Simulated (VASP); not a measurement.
# Excitons in the absorption of NaCl

NaCl (space group Fm3̄m, No. 225); a = 5.620 Å. VASP solved the Bethe–Salpeter equation on G₀W₀ levels that start from PBE, with 3 filled and 4 empty bands. The dashed curve leaves the interaction of electron and hole out. All lines were widened by a Gaussian of 0.48 eV.

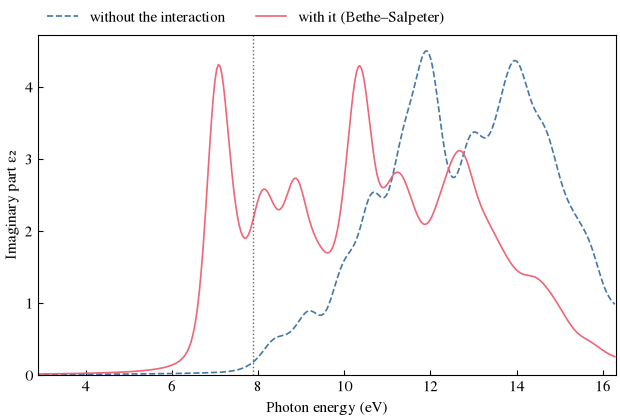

The dotted line marks the smallest vertical gap on the mesh, 7.89 eV. The run's lowest bright exciton lies at 7.06 eV, 0.83 eV below that gap: an electron and a hole bound to each other. The interaction adds strength to the first part of the spectrum.

On a mesh of 10 × 10 × 10 k-points a binding energy isn't settled, but the trend is clear. Only the bands nearest the gap take part, so both curves lack strength, most of all at high energy.

Unless a measurement is named, the values are calculated.

Measured cost of this study's runs, whether or not they are used above (VASP, PBE, NaCl, 2 atoms, k-mesh 10×10×10, cutoff 400 eV), all on 8 MPI ranks of Intel Xeon 6975P-C (Granite Rapids), shared host:

| run | bands | screening cutoff | runs | wall time |
| --- | --- | --- | --- | --- |
| SCF and bands | – | – | 1 | 14 s |
| empty bands | – | – | 1 | 29 s |
| ALGO = BSE | 104 | 100 eV | 2 | 5.4 to 9.2 min each |

Each time is that of one step. Some steps read the files of earlier runs, which need not all be listed here.
